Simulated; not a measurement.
# Electronic density of states of 1H-TaSe₂ monolayer

1H-TaSe₂ monolayer, with a = 3.362 Å in the plane. Computed with LDA (a plane-wave cutoff of 420 eV and 12 × 12 × 1 k-points). The curves are smoothed (Gaussian, σ = 0.16 eV). Zero is the Fermi level.

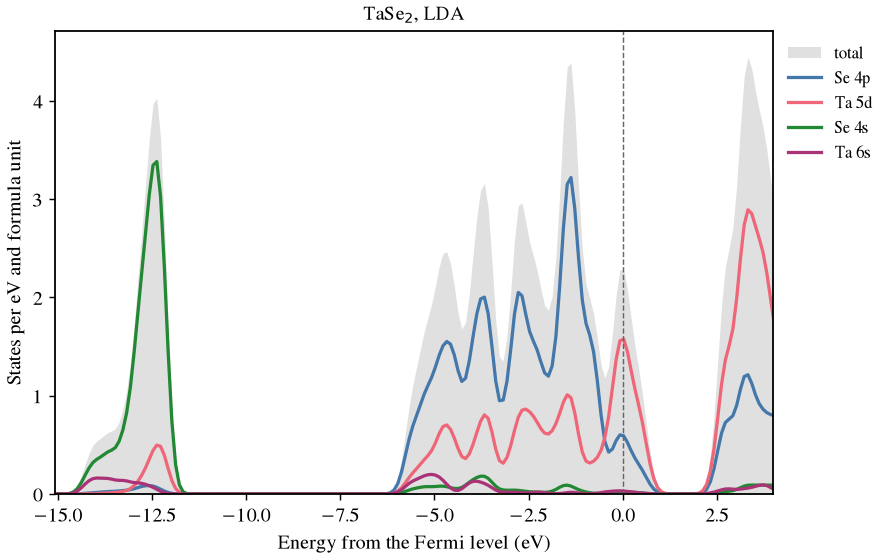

At the Fermi level lie 2.3 states per eV and formula unit, mainly Ta 5d (69 %) with Se 4p (26 %). That is read off the smoothed curve; the run's unsmoothed value, 2.6, hangs more on the mesh. The Fermi level lies at a peak of the curve, which within 1.5 eV falls to 1.2 below and 5.2 × 10⁻⁵ above. The tallest filled peak in the plot stands near −1.4 eV and is mostly Se 4p (74 %) with Ta 5d (22 %).

The run has no spin–orbit coupling, which matters for Ta. The real material distorts into a charge-density wave below some temperature, which this small cell can't hold.

The run (SCF, states at listed k-points, fields at the nuclei and DOS, LDA, spin-polarised, TaSe2, 3 atoms, k-mesh 12×12×1, cutoff 420 eV) took 9.6 s on 8 threads of AMD EPYC 7B13 (Zen 3), shared host.
